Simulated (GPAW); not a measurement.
**PbO (Litharge): convergence and level of theory in optics**

Aim: to see which settings the spectrum of PbO (Litharge) depends on, and what each costs. The cell comes from an older database entry, whose edges can differ from later determinations, mostly by under a per cent.

Program: GPAW 26.7.0. Level of theory: DFT, PBE, plane-wave PAW (GPAW data sets), scalar-relativistic, RPA, optical limit. Results are calculated unless marked as measured.

The database entry behind the starting cell differs from later determinations by our own check (an axis about 0.4 % long against later determinations), so it need not match the best structure at ambient conditions.

## 1. Set-up

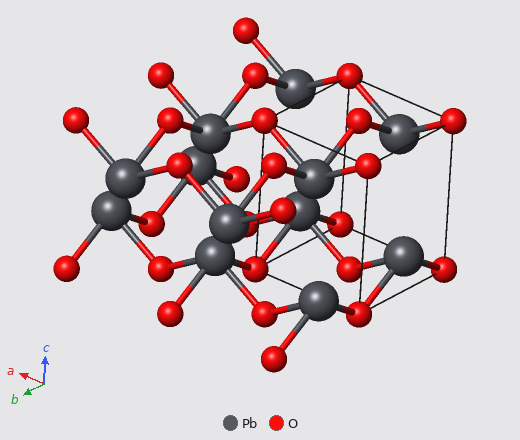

Start, viewed from a free direction; lead dark grey, oxygen red. 2×2×1 cells are drawn. Some periodic images of atoms are drawn too.

Coordinates:

```cif
data_structure
_symmetry_space_group_name_H-M 'P4/nmm:1'
_symmetry_Int_Tables_number 129
_cell_length_a 3.9900
_cell_length_b 3.9900
_cell_length_c 5.0100
_cell_angle_alpha 90.000
_cell_angle_beta 90.000
_cell_angle_gamma 90.000
_cell_volume 79.76
loop_
_atom_site_label
_atom_site_type_symbol
_atom_site_symmetry_multiplicity
_atom_site_Wyckoff_symbol
_atom_site_fract_x
_atom_site_fract_y
_atom_site_fract_z
_atom_site_occupancy
Pb1 Pb 2 c 0.50000 0.00000 0.76000 1
O1 O 2 a 0.50000 0.50000 0.00000 1
```

## 2. Ground state

The self-consistent density comes first; it also tells whether there is a gap, which decides the occupations and the need for a Drude term.

This step: DFT, PBE, plane-wave PAW (GPAW data sets), scalar-relativistic, ground state (GPAW 26.7.0).

Input file gs.py:

```python
from ase import Atoms
from ase.dft.bandgap import bandgap
from gpaw import GPAW, PW, FermiDirac

atoms = Atoms(['Pb', 'Pb', 'O', 'O'],
              cell=[[3.990000000000, 0.000000000000, 0.000000000000],
                    [0.000000000000, 3.990000000000, 0.000000000000],
                    [0.000000000000, 0.000000000000, 5.010000000000]],
              scaled_positions=[[0.500000000000, 0.000000000000, 0.760000000000],
                                [0.000000000000, 0.500000000000, 0.240000000000],
                                [0.500000000000, 0.500000000000, 0.000000000000],
                                [0.000000000000, 0.000000000000, 0.000000000000]],
              pbc=[True, True, True])
atoms.calc = GPAW(mode=PW(500), xc='PBE', kpts={'size': (6, 6, 5), 'gamma': True},
                  occupations=FermiDirac(0.05), maxiter=150, txt='gs.txt')
print('energy (eV)', atoms.get_potential_energy())
print('Fermi level (eV)', atoms.calc.get_fermi_level())
print('valence electrons', atoms.calc.get_number_of_electrons())
print('gap (eV)', bandgap(atoms.calc, output=None)[0])
print('direct gap (eV)', bandgap(atoms.calc, direct=True, output=None)[0])
atoms.calc.write('gs.gpw')
```

Run with:

```
$ OMP_NUM_THREADS=1 python gs.py
```

Numbers of over 12 decimals in the logs are rounded to 6 here.

The log of the run:

```text
__  _  _
 | _ |_)|_||  |
 |__||  | ||/\| - 26.7.0

Versions:
  Python: 3.12.14
  ASE:    3.29.0
  Numpy:  2.5.5
  Scipy:  1.18.1
  Libxc:  7.0.0

Input parameters:
  mode=PW(ecut=500.0),
  kpts=MonkhorstPack(size=(6, 6, 5), gamma=True),
  maxiter=150,
  occupations=Occupations(name='fermi-dirac', width=0.05, fixmagmom=False),
  xc=XC(name='PBE')

Diagonalizing LCAO Hamiltonian
Converting LCAO to pw mode
   .---------.
[...]
|         24 |        12.206 |     0.000 |
|         25 |        12.206 |     0.000 |

Gap: 1.127 eV
Transition (v -> c):
  (s=0, k=0, n=19, [0.00, 0.00, 0.00]) -> (s=0, k=27, n=20, [0.50, 0.50, 0.00])
Direct/indirect transitions are different
Direct gap: 2.117 eV
Transition at: (s=0, k=27, n=19, [0.50, 0.50, 0.00])

--- standard output ---
energy (eV) -21.572116
Fermi level (eV) 6.212546
valence electrons 40.0
gap (eV) 1.126855
direct gap (eV) 2.116901
[key lines of the parts left out:]
Converged in 11 steps
Free energy:     -21.572116
dipole moment: (-27.979117, -27.979117, -28.253816)  # |e|*Ang
```

Run time: 26 s. Hardware: 1 thread of Arm Neoverse V2, shared host; peak memory 0.18 GiB.

Read-outs, printed or worked out from the files:

```
energy                 : -21.57 eV
Fermi energy           : 6.213 eV
gap on the k-mesh      : 1.127 eV
direct gap on the mesh : 2.117 eV
electrons              : 40
```

There is a gap, 1.13 eV on this mesh (points off the mesh can give less), so no carriers' term is needed.

## 3. Bands for the response

At the fixed density, many empty bands are solved on the mesh of the response, since the spectrum sums over them.

This step: DFT, PBE, plane-wave PAW (GPAW data sets), scalar-relativistic, bands at fixed density (GPAW 26.7.0).

Input file nscf.py:

```python
from ase.dft.bandgap import bandgap
from gpaw import GPAW, FermiDirac

calc = GPAW('gs.gpw').fixed_density(kpts={'size': (8, 8, 6), 'gamma': True}, nbands=65, convergence={'bands': 59},
                                    occupations=FermiDirac(0.001), txt='nscf.txt')
print('gap (eV)', bandgap(calc, output=None)[0])
print('direct gap (eV)', bandgap(calc, direct=True, output=None)[0])
print('top band over the Fermi level (eV)', min(calc.get_eigenvalues(kpt=k)[58] for k in range(len(calc.get_ibz_k_points()))) - calc.get_fermi_level())
calc.write('full.gpw', mode='all')
```

Run with:

```
$ OMP_NUM_THREADS=1 python nscf.py
```

The log of the run:

```text
Diagonalizing LCAO Hamiltonian
Converting LCAO to pw mode
convergence criteria:
- Maximum integral of absolute [eigenst]ate change: 4e-08 eV^2 / valence electron
maximum number of iterations: 150

SCF iterations
|iter     |      energy | eigst |  dens |
|iter:   1||             | +3.48 |       |
|iter:   2||             | +2.25 |       |
|iter:   3||             | +1.20 |       |
[...]
|iter:  13||             | -6.56 |       |
|iter:  14||             | -7.12 |       |
|iter:  15||             | -7.55c|       |
SCF steps: 15
  __  _  _
 | _ |_)|_||  |
 |__||  | ||/\| - 26.7.0

Versions:
  Python: 3.12.14
  ASE:    3.29.0
  Numpy:  2.5.5
  Scipy:  1.18.1
  Libxc:  7.0.0

Input parameters:
  mode=PW(ecut=500.0),
  convergence={'bands': 59},
  gpts=array([21, 21, 27]),
  kpts=MonkhorstPack(size=(8, 8, 6), gamma=True),
  maxiter=150,
  nbands=65,
  occupations=Occupations(name='fermi-dirac', width=0.001, fixmagmom=False),
  parallel={},
  xc=XC(name='PBE')

--- standard output ---
gap (eV) 1.125716
direct gap (eV) 2.116901
top band over the Fermi level (eV) 28.775790
```

Run time: 2.8 min. Hardware: 1 thread; peak memory 0.31 GiB.

This step gave:

```
gap on the k-mesh : 1.126 eV
```

## 4. Dielectric function, RPA

Transitions between filled and empty bands, summed over the zone, give the optical response, so mesh, band count and broadening shape it.

The induced potential is part of this response.

This step: DFT, PBE, plane-wave PAW (GPAW data sets), scalar-relativistic, RPA, optical limit (GPAW 26.7.0).

Input file df.py:

```python
from gpaw.response.df import DielectricFunction

df = DielectricFunction('full.gpw', frequencies={'type': 'nonlinear', 'domega0': 0.03, 'omega2': 8},
                        ecut=60,
                        eta=0.1,
                        nbands=59,
                        txt='df.txt')
for direction in ['x', 'z']:
    df.get_dielectric_function(xc='RPA', direction=direction, filename=f'df_{direction}.csv')
```

Run with:

```
$ OMP_NUM_THREADS=1 python df.py
```

The log of the run:

```text
Using integrator: PointIntegrator
NonLinearFrequencyDescriptor(from 0.000 to 51.823 eV, 470 points)
Nonperiodic BCs:  [False False False]
Using integrator: PointIntegrator
NonLinearFrequencyDescriptor(from 0.000 to 51.823 eV, 470 points)
Nonperiodic BCs:  [False False False]

Calculating chi0 body with:
    Ground state adapter containing:
    Number of spins: 1
    Number of kpoints: 384
    Number of irreducible kpoints: 60
    Number of completely occupied states: 20
    Number of partially occupied states: 20

    Linear response parametrization:
    q_c: [0.0, 0.0, 0.0]
[...]
Calculating chi0 optical extensions with:
    Ground state adapter containing:
    Number of spins: 1
    Number of kpoints: 384
    Number of irreducible kpoints: 60
    Number of completely occupied states: 20
    Number of partially occupied states: 20

    Linear response parametrization:
    Number of frequency points: 470
    Planewave cutoff: 60.0
    Number of bands: 59
    Number of planewaves: 83
    Broadening (eta): 0.1
Integrating chi0 head and wings.

Symmetries of q_c:
    Direct symmetries (Uq -> q): 8
    Indirect symmetries (TUq -> q): 8
In total 16 allowed symmetries.

60 groups of equivalent kpoints. 84.375% reduction.

Integral kind: spectral function wings
```

Run time: 25 s. Hardware: 1 thread; peak memory 0.39 GiB.

Numbers from this step:

```
electronic dielectric constant ε∞, mean over x, y and z (by symmetry where fewer were run) : 6.324
main peak of Im epsilon, first axis                                                        : 4.026 eV
```

The Im ε has structure finer than the step of the table below, so its rows give means over 1 eV, whole bins alone (the curve runs from 0 to 21.9 eV). Peaks (eV: height): E ∥ x 4.0: 12.0, 4.6: 11.3, 6.7: 6.27; E ∥ z 4.6: 13.7, 7.0: 5.14.

Values under the direct gap are tails of Lorentzian lines. The Im ε by photon energy; means over each step:

```tsv
photon energy (eV)	E ∥ x	E ∥ z
1	0.0661	0.0564
2	0.435	0.330
3	3.37	2.98
4	10.1	8.87
5	7.28	7.79
6	5.36	3.97
7	4.54	4.22
8	2.39	2.48
9	2.17	1.40
10	2.23	1.40
11	1.73	1.75
12	0.907	1.11
13	0.773	0.677
14	0.969	0.494
15	1.28	0.948
16	1.13	0.838
17	0.819	0.512
18	0.818	0.488
19	0.886	0.699
20	0.645	0.588
21	0.522	0.526
```

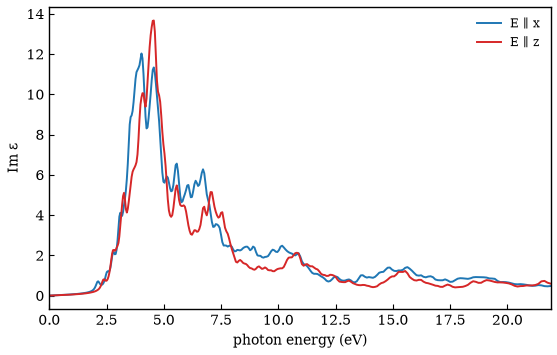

Im ε against photon energy.

## 5. ALDA kernel

ALDA on top of RPA lets exchange and correlation respond too.

This step: DFT, PBE, plane-wave PAW (GPAW data sets), scalar-relativistic, linear-response TDDFT with the ALDA kernel, optical limit (GPAW 26.7.0).

Changes to df.py since step 4:

```diff
@@ -8,2 +8,2 @@
 for direction in ['x', 'z']:
-    df.get_dielectric_function(xc='RPA', direction=direction, filename=f'df_{direction}.csv')
+    df.get_dielectric_function(xc='ALDA', direction=direction, filename=f'df_{direction}.csv')
```

Run with:

```
$ OMP_NUM_THREADS=1 python df.py
```

The log of the run:

```text
Using integrator: PointIntegrator
NonLinearFrequencyDescriptor(from 0.000 to 51.823 eV, 470 points)
Nonperiodic BCs:  [False False False]
Using integrator: PointIntegrator
NonLinearFrequencyDescriptor(from 0.000 to 51.823 eV, 470 points)
Nonperiodic BCs:  [False False False]

Calculating chi0 body with:
    Ground state adapter containing:
    Number of spins: 1
    Number of kpoints: 384
    Number of irreducible kpoints: 60
    Number of completely occupied states: 20
    Number of partially occupied states: 20

    Linear response parametrization:
    q_c: [0.0, 0.0, 0.0]
[...]
Calculating chi0 optical extensions with:
    Ground state adapter containing:
    Number of spins: 1
    Number of kpoints: 384
    Number of irreducible kpoints: 60
    Number of completely occupied states: 20
    Number of partially occupied states: 20

    Linear response parametrization:
    Number of frequency points: 470
    Planewave cutoff: 60.0
    Number of bands: 59
    Number of planewaves: 83
    Broadening (eta): 0.1
Integrating chi0 head and wings.

Symmetries of q_c:
    Direct symmetries (Uq -> q): 8
    Indirect symmetries (TUq -> q): 8
In total 16 allowed symmetries.

60 groups of equivalent kpoints. 84.375% reduction.

Integral kind: spectral function wings
```

The job ended after 33 s (1 thread; peak memory 1.1 GiB).

This step gave:

- electronic dielectric constant ε∞, mean over x, y and z (by symmetry where fewer were run): 6.609
- main peak of Im epsilon, first axis: 4.017 eV

The Im ε, E ∥ x has structure finer than the step of the table below, so its rows give means over 2 eV, whole bins alone (the curve runs from 0 to 21.9 eV). Peaks (eV: height): base run 4.0: 12.0, 4.6: 11.3, 6.7: 6.27; ALDA kernel 4.0: 12.9, 4.5: 12.0, 6.7: 6.39.

The runs together, line E ∥ x. Im ε, E ∥ x against photon energy; means over each step:

```tsv
photon energy (eV)	base run	ALDA kernel
2	0.694	0.749
4	8.52	9.17
6	5.47	5.58
8	2.68	2.70
10	2.12	2.15
12	1.01	0.997
14	0.992	1.05
16	1.10	1.11
18	0.828	0.835
20	0.672	0.669
```

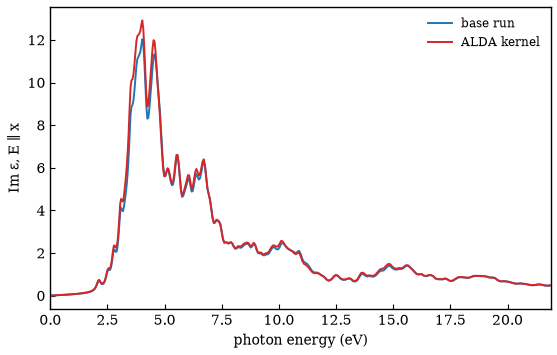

Im ε, E ∥ x, plotted against photon energy.

ε∞ goes from 6.32 to 6.61 and the main peak goes from 4.03 to 4.02 eV, at about the same cost with the bands' step included (this step alone took 33 s, against 25 s).

## 6. Outcome

| Quantity | Value |
| --- | --- |
| electronic dielectric constant ε∞, mean over x, y and z (by symmetry where fewer were run) (RPA) | 6.32 |
| main peak of Im epsilon, first axis | 4.03 eV |

What this shows: ε∞ moves in “ALDA kernel” (+5 %). On the mesh the gap is 1.13 eV and the least direct gap 2.12 eV, so on this mesh the band edges lie at different points. In the base spectrum excitons and phonon-assisted transitions are missing; PBE gaps are as a rule too small, which pulls the onset down and ε∞ up, while the missing spin-orbit coupling works the other way with such heavy atoms. Spin-orbit coupling is left out although heavy atoms are present. The sum runs over mesh points, so small or evenly spaced maxima can still be ripples of the mesh. In this version of GPAW the matrix elements of the optical limit are incomplete, which can lower ε − 1 by up to a tenth where first-row anions or d states rule, and shift it by more in d metals.

[Machine, clock and banner lines and Python warnings are left out of the logs.]

[Logs are printed without paths, hosts, clocks, repeated set-up lines and the standing remarks that a program may print on its own settings, such as how far it seeks lower states.]

[Hosts, paths, dates, database ids (printed as entryN), source tags and the programs' standing remarks are cut or masked in the printed files.]
